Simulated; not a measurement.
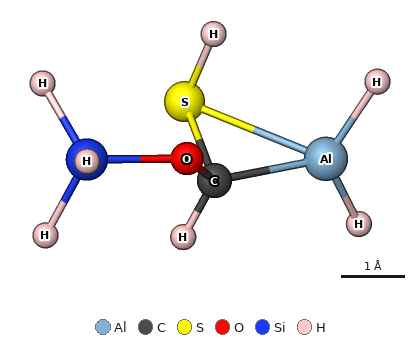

**Figure 1.** The input geometry (ball-and-stick view, seen at a tilt). Sticks mark near contacts.

## CH7AlOSSi: molecular dynamics (part 1 of 2)

System: CH7AlOSSi.
Method: RKS r2SCAN/6-31G*.

The geometry comes from this level: PBE0-D4/def2-TZVP.

## What the program printed
```
Functional definition: r2SCAN
  name "r2SCAN"
  cite "Furness, Kaplan, Ning, Perdew & Sun, J. Phys. Chem. Lett. 11, 8208 (2020) doi:10.1021/acs.jpclett.0c02405"
  cite "Furness, Kaplan, Ning, Perdew & Sun, J. Phys. Chem. Lett. 11, 9248 (2020) doi:10.1021/acs.jpclett.0c03077"
  parent r2scan
  parameter k0 = 0.174
  parameter k1 = 0.065
  parameter a1 = 4.9479
  exchange = r2scan_x(k0 = k0, k1 = k1, a1 = a1)
  correlation = r2scan_c
1238 factors; their error is unknown
mean field evaluation 1: about -28497.7698 eV, gradient 4.8e1 eV
mean field evaluation 2: about -28479.4407 eV, gradient 1.0e2 eV
mean field evaluation 4: about -28502.4891 eV, gradient 6.9e0 eV
mean field evaluation 8: about -28502.5179 eV, gradient 2.2e-1 eV
mean field -28502.51798054 eV, -1047.4482160842 hartree, gradient 7.2e-5 eV, S^2 0.000000; 0 other end points of the search recorded, 0 dependent functions left out
the calculation of the forces begins
reference -28502.51799667 eV, -1047.4482166769 hartree; 32, 32 occupied and 69, 69 virtual orbitals, 1238 factors
md step     0: t =     0.00 fs  T =   500.0 K  F+E_penalty+E_count = -28502.51798054 eV  E_kin = 0.646300 eV  conserved = -28501.87168054 eV  (26 SCF iters)
these checks for a lower state are left out or cut short: starts, cluster_reference, orbital_swaps, neighbouring_geometries, increment
1238 factors; their error is unknown
mean field evaluation 16: about -28502.5482 eV, gradient 1.8e0 eV
mean field -28502.48146069 eV, -1047.4468740046 hartree, gradient 2.2e-5 eV, S^2 0.000000; 0 other end points of the search recorded, 0 dependent functions left out
[... from here on the field's lines of each further geometry are left out, up to the last ...]
md step     1: t =     1.00 fs  T =   472.9 K  F+E_penalty+E_count = -28502.48146069 eV  E_kin = 0.611290 eV  conserved = -28501.87017047 eV  (31 SCF iters)
md step     2: t =     2.00 fs  T =   406.3 K  F+E_penalty+E_count = -28502.39246018 eV  E_kin = 0.525151 eV  conserved = -28501.86730914 eV  (31 SCF iters)
md step     3: t =     3.00 fs  T =   331.7 K  F+E_penalty+E_count = -28502.29401543 eV  E_kin = 0.428811 eV  conserved = -28501.86520425 eV  (30 SCF iters)
md step     4: t =     4.00 fs  T =   274.1 K  F+E_penalty+E_count = -28502.21905134 eV  E_kin = 0.354342 eV  conserved = -28501.86470906 eV  (31 SCF iters)
md step     5: t =     5.00 fs  T =   240.1 K  F+E_penalty+E_count = -28502.17591468 eV  E_kin = 0.310376 eV  conserved = -28501.86553897 eV  (30 SCF iters)
md step     6: t =     6.00 fs  T =   220.7 K  F+E_penalty+E_count = -28502.15213582 eV  E_kin = 0.285282 eV  conserved = -28501.86685345 eV  (30 SCF iters)
md step     7: t =     7.00 fs  T =   201.8 K  F+E_penalty+E_count = -28502.12835977 eV  E_kin = 0.260883 eV  conserved = -28501.86747713 eV  (31 SCF iters)
md step     8: t =     8.00 fs  T =   178.1 K  F+E_penalty+E_count = -28502.09690439 eV  E_kin = 0.230237 eV  conserved = -28501.86666720 eV  (30 SCF iters)
md step     9: t =     9.00 fs  T =   159.2 K  F+E_penalty+E_count = -28502.07125362 eV  E_kin = 0.205734 eV  conserved = -28501.86552003 eV  (30 SCF iters)
md step    10: t =    10.00 fs  T =   157.9 K  F+E_penalty+E_count = -28502.06951757 eV  E_kin = 0.204047 eV  conserved = -28501.86547069 eV  (30 SCF iters)
md step    11: t =    11.00 fs  T =   176.5 K  F+E_penalty+E_count = -28502.09413508 eV  E_kin = 0.228123 eV  conserved = -28501.86601175 eV  (32 SCF iters)
md step    12: t =    12.00 fs  T =   209.0 K  F+E_penalty+E_count = -28502.13681332 eV  E_kin = 0.270108 eV  conserved = -28501.86670551 eV  (30 SCF iters)
md step    13: t =    13.00 fs  T =   246.4 K  F+E_penalty+E_count = -28502.18597706 eV  E_kin = 0.318466 eV  conserved = -28501.86751070 eV  (30 SCF iters)
md step    14: t =    14.00 fs  T =   279.7 K  F+E_penalty+E_count = -28502.22929307 eV  E_kin = 0.361486 eV  conserved = -28501.86780718 eV  (30 SCF iters)
md step    15: t =    15.00 fs  T =   304.4 K  F+E_penalty+E_count = -28502.26111434 eV  E_kin = 0.393432 eV  conserved = -28501.86768217 eV  (31 SCF iters)
md step    16: t =    16.00 fs  T =   319.5 K  F+E_penalty+E_count = -28502.28096520 eV  E_kin = 0.413034 eV  conserved = -28501.86793081 eV  (31 SCF iters)
md step    17: t =    17.00 fs  T =   321.1 K  F+E_penalty+E_count = -28502.28354350 eV  E_kin = 0.415021 eV  conserved = -28501.86852283 eV  (28 SCF iters)
md step    18: t =    18.00 fs  T =   303.5 K  F+E_penalty+E_count = -28502.26045698 eV  E_kin = 0.392271 eV  conserved = -28501.86818555 eV  (31 SCF iters)
md step    19: t =    19.00 fs  T =   272.9 K  F+E_penalty+E_count = -28502.21883680 eV  E_kin = 0.352804 eV  conserved = -28501.86603304 eV  (30 SCF iters)
the calculation of the forces begins
reference -28502.19125959 eV, -1047.4362093107 hartree; 32, 32 occupied and 69, 69 virtual orbitals, 1238 factors
1238 factors; their error is unknown
mean field -28502.19124352 eV, -1047.4362087204 hartree, gradient 2.1e-5 eV, S^2 0.000000; 1 other end points of the search recorded, 0 dependent functions left out
the calculation of the forces begins
reference -28502.19125959 eV, -1047.4362093107 hartree; 32, 32 occupied and 69, 69 virtual orbitals, 1238 factors
md step    20: t =    20.00 fs  T =   253.0 K  F+E_penalty+E_count = -28502.19124352 eV  E_kin = 0.327079 eV  conserved = -28501.86416427 eV  (29 SCF iters)
```

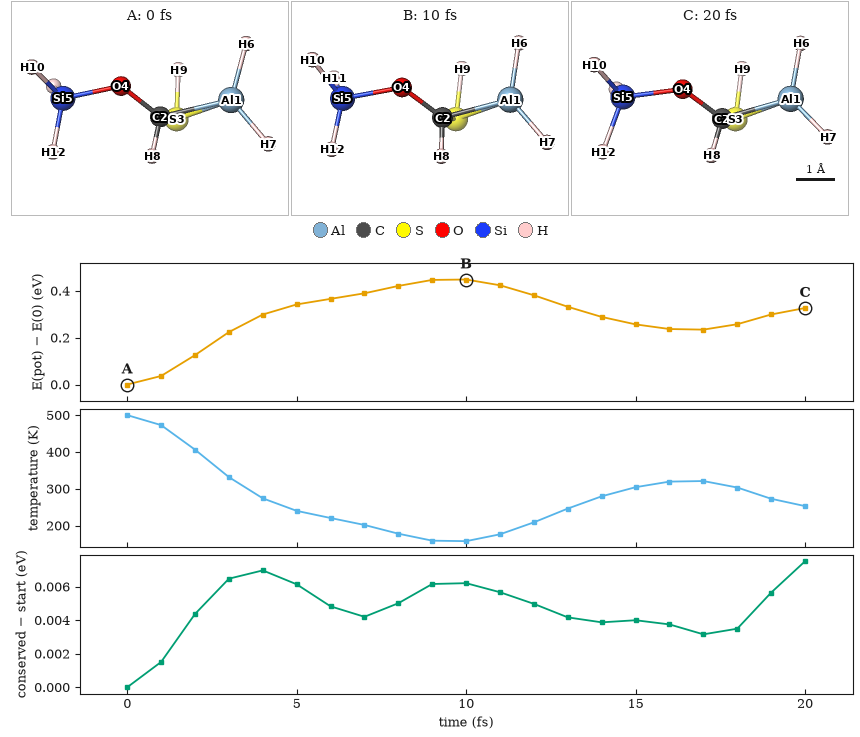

**Figure 2.** Frames of the molecular dynamics (ball-and-stick, seen at a tilt) above the curves, on which the letters mark them. The trajectory kept here has 21 frames over 20 fs. The temperature starts at 500 K, ranges from 158 to 500 K and averages 259 K over the second half. The potential energy ends 0.327 eV above its first value. The conserved quantity stays within 0.0075 eV. After an unweighted best fit of the last frame on the first, the root-mean-square displacement is 0.17 Å, and H6 has moved furthest (0.30 Å).

```
Total energy: -28502.19125959 eV, -1047.4362093107 hartree
Atom 0 at    -1.364465     1.528261     1.177219 Å, force     0.037389     0.117527     0.562591 eV/Å
Atom 1 at    -0.493218     0.463423    -0.173613 Å, force     0.775527    -0.261849     0.450551 eV/Å
Atom 2 at    -1.339382    -0.976871     0.757337 Å, force    -0.194912    -0.211873     0.522389 eV/Å
Atom 3 at     0.858510     0.297410    -0.293029 Å, force     1.769173    -0.403656    -0.023555 eV/Å
Atom 4 at     1.667854    -0.932923    -1.134443 Å, force    -0.735257     0.118510    -1.266914 eV/Å
Atom 5 at    -0.711477     1.374652     2.631711 Å, force    -0.052689     0.259208    -0.097693 eV/Å
Atom 6 at    -2.525649     2.458346     0.701078 Å, force    -0.402490     0.182616     0.023774 eV/Å
Atom 7 at    -0.894128     0.388314    -1.149017 Å, force    -1.333385    -0.013231    -1.247023 eV/Å
Atom 8 at    -0.580419    -0.835117     1.897483 Å, force    -0.274068    -0.136421    -0.543995 eV/Å
Atom 9 at     3.068443    -0.426494    -1.274095 Å, force    -0.203763    -0.280015     0.271365 eV/Å
Atom 10 at     1.463022    -2.267407    -0.483008 Å, force     0.319825     0.266648     0.089577 eV/Å
Atom 11 at     1.130609    -1.154468    -2.610851 Å, force     0.294650     0.362537     1.258932 eV/Å
Dipole moment:     0.166148    -0.151249    -0.099779 e Å
```

## Trajectory as extended XYZ (Å, eV, eV/Å), 17 of the 21 frames kept, from step=0 to step=20
```
12
Properties=species:S:1:pos:R:3:forces:R:3 step=0 time_fs=0.0 energy=-28502.51798 temperature=500.0
Al   -1.3957    1.5178    1.1694   -0.0391   0.1030   0.0040
C    -0.4259    0.4449   -0.1645   -0.0388   0.3251  -0.1255
S    -1.3531   -0.9491    0.7632   -0.3544  -0.3628   0.1558
O     0.9368    0.2532   -0.2389    0.1401   0.3833   0.3235
Si    1.6504   -0.9238   -1.1669    0.1581  -0.3074  -0.2443
H    -0.7093    1.7280    2.5818    0.0397  -0.0169   0.0778
H    -2.7562    2.1788    0.7004   -0.0713   0.0339  -0.0380
H    -0.9162    0.3850   -1.1456   -0.0378  -0.0088  -0.1688
H    -0.5483   -0.9300    1.8428    0.1407  -0.0427   0.1017
H     3.0585   -0.5037   -1.3413    0.0401  -0.0117  -0.0153
H     1.5899   -2.2452   -0.4919    0.0277  -0.0703   0.0008
H     0.9461   -1.0110   -2.4745   -0.0049  -0.0248  -0.0717
12
Properties=species:S:1:pos:R:3:forces:R:3 step=1 time_fs=1.0 energy=-28502.48146 temperature=472.9
Al   -1.3939    1.5169    1.1673    0.1075   0.1158   0.2356
C    -0.4305    0.4466   -0.1606   -0.3461   0.2802  -0.5947
S    -1.3513   -0.9498    0.7629   -0.5418  -0.3506  -0.1437
O     0.9332    0.2540   -0.2398   -0.0274   0.3901   0.1447
Si    1.6509   -0.9238   -1.1665   -0.0837  -0.3019  -0.6095
H    -0.6945    1.6966    2.5868   -0.0353  -0.0025  -0.0046
H    -2.7358    2.1917    0.6936   -0.1758   0.0850  -0.0568
H    -0.9705    0.4119   -1.1438    0.4955  -0.0667   0.3267
H    -0.5607   -0.9170    1.8374    0.3355  -0.0491   0.3854
H     3.0692   -0.5291   -1.3029    0.0337   0.0842  -0.1197
H     1.6204   -2.2303   -0.4663   -0.0923  -0.1524  -0.0494
H     0.9284   -1.0063   -2.5070    0.3302  -0.0320   0.4858
12
Properties=species:S:1:pos:R:3:forces:R:3 step=2 time_fs=2.0 energy=-28502.39246 temperature=406.3
Al   -1.3921    1.5159    1.1652    0.2260   0.1336   0.4589
C    -0.4354    0.4486   -0.1573   -0.5791   0.2470  -0.9058
S    -1.3496   -0.9506    0.7626   -0.6517  -0.3358  -0.3419
O     0.9296    0.2551   -0.2407   -0.1685   0.3929  -0.0195
Si    1.6513   -0.9240   -1.1664   -0.2185  -0.2997  -0.8113
H    -0.6800    1.6652    2.5918   -0.1102   0.0170  -0.0879
H    -2.7172    2.2053    0.6862   -0.2545   0.1258  -0.0669
H    -1.0200    0.4382   -1.1387    0.9353  -0.1458   0.6467
H    -0.5699   -0.9045    1.8358    0.4510  -0.0533   0.5642
H     3.0803   -0.5536   -1.2657    0.0009   0.1724  -0.2192
H     1.6500   -2.2169   -0.4412   -0.2097  -0.2064  -0.1086
H     0.9138   -1.0019   -2.5349    0.5789  -0.0475   0.8912
12
Properties=species:S:1:pos:R:3:forces:R:3 step=4 time_fs=4.0 energy=-28502.21905 temperature=274.1
Al   -1.3881    1.5142    1.1617    0.3152   0.2105   0.8245
C    -0.4467    0.4530   -0.1528   -0.6211   0.1539  -0.9132
S    -1.3468   -0.9524    0.7617   -0.5217  -0.2794  -0.2345
O     0.9220    0.2580   -0.2425   -0.3532   0.3856  -0.2893
Si    1.6519   -0.9247   -1.1671   -0.1933  -0.3048  -0.7119
H    -0.6549    1.6031    2.5985   -0.2334   0.0737  -0.2102
H    -2.6876    2.2364    0.6695   -0.2930   0.1466  -0.0453
H    -1.0895    0.4858   -1.1093    1.3279  -0.3070   0.6027
H    -0.5755   -0.8811    1.8488    0.3171  -0.0751   0.4083
H     3.1020   -0.5969   -1.1984   -0.1298   0.3163  -0.3968
H     1.7021   -2.1962   -0.3949   -0.4207  -0.2234  -0.2553
H     0.9028   -0.9946   -2.5626    0.8062  -0.0970   1.2210
12
Properties=species:S:1:pos:R:3:forces:R:3 step=5 time_fs=5.0 energy=-28502.17591 temperature=240.1
Al   -1.3859    1.5135    1.1603    0.2738   0.2779   0.9503
C    -0.4531    0.4554   -0.1517   -0.3932   0.0690  -0.6267
S    -1.3456   -0.9535    0.7611   -0.3351  -0.2359   0.0117
O     0.9178    0.2598   -0.2437   -0.3948   0.3745  -0.3917
Si    1.6521   -0.9252   -1.1678   -0.0737  -0.3007  -0.4407
H    -0.6455    1.5729    2.5991   -0.2722   0.1093  -0.2335
H    -2.6771    2.2541    0.6605   -0.2496   0.1203  -0.0115
H    -1.1057    0.5055   -1.0852    1.2444  -0.3612   0.2539
H    -0.5731   -0.8704    1.8619    0.1185  -0.0966   0.1334
H     3.1113   -0.6144   -1.1700   -0.2053   0.3705  -0.4707
H     1.7226   -2.1890   -0.3750   -0.5066  -0.1993  -0.3340
H     0.9085   -0.9923   -2.5594    0.7936  -0.1279   1.1594
12
Properties=species:S:1:pos:R:3:forces:R:3 step=6 time_fs=6.0 energy=-28502.15214 temperature=220.7
Al   -1.3837    1.5128    1.1593    0.1809   0.3639   1.0325
C    -0.4598    0.4579   -0.1511    0.0068  -0.0488  -0.1696
S    -1.3446   -0.9546    0.7605   -0.1471  -0.1897   0.2777
O     0.9135    0.2618   -0.2450   -0.4036   0.3573  -0.4705
Si    1.6523   -0.9258   -1.1687    0.0957  -0.2807  -0.0349
H    -0.6386    1.5438    2.5974   -0.2921   0.1467  -0.2263
H    -2.6689    2.2729    0.6513   -0.1747   0.0730   0.0344
H    -1.1099    0.5218   -1.0587    0.9696  -0.3848  -0.2857
H    -0.5696   -0.8606    1.8763   -0.0885  -0.1202  -0.1647
H     3.1187   -0.6282   -1.1461   -0.2690   0.4127  -0.5306
H     1.7383   -2.1838   -0.3583   -0.5740  -0.1678  -0.4056
H     0.9219   -0.9911   -2.5451    0.6959  -0.1615   0.9432
```

The run behind this (12 atoms in its input) took 18 s on 4 threads of AMD EPYC 9R45. Command: `dft run in.yaml --threads 4 --pin off --events-out ev --progress --plain --max-ram 10444MiB`. The host was shared with other jobs. The program was a development build.
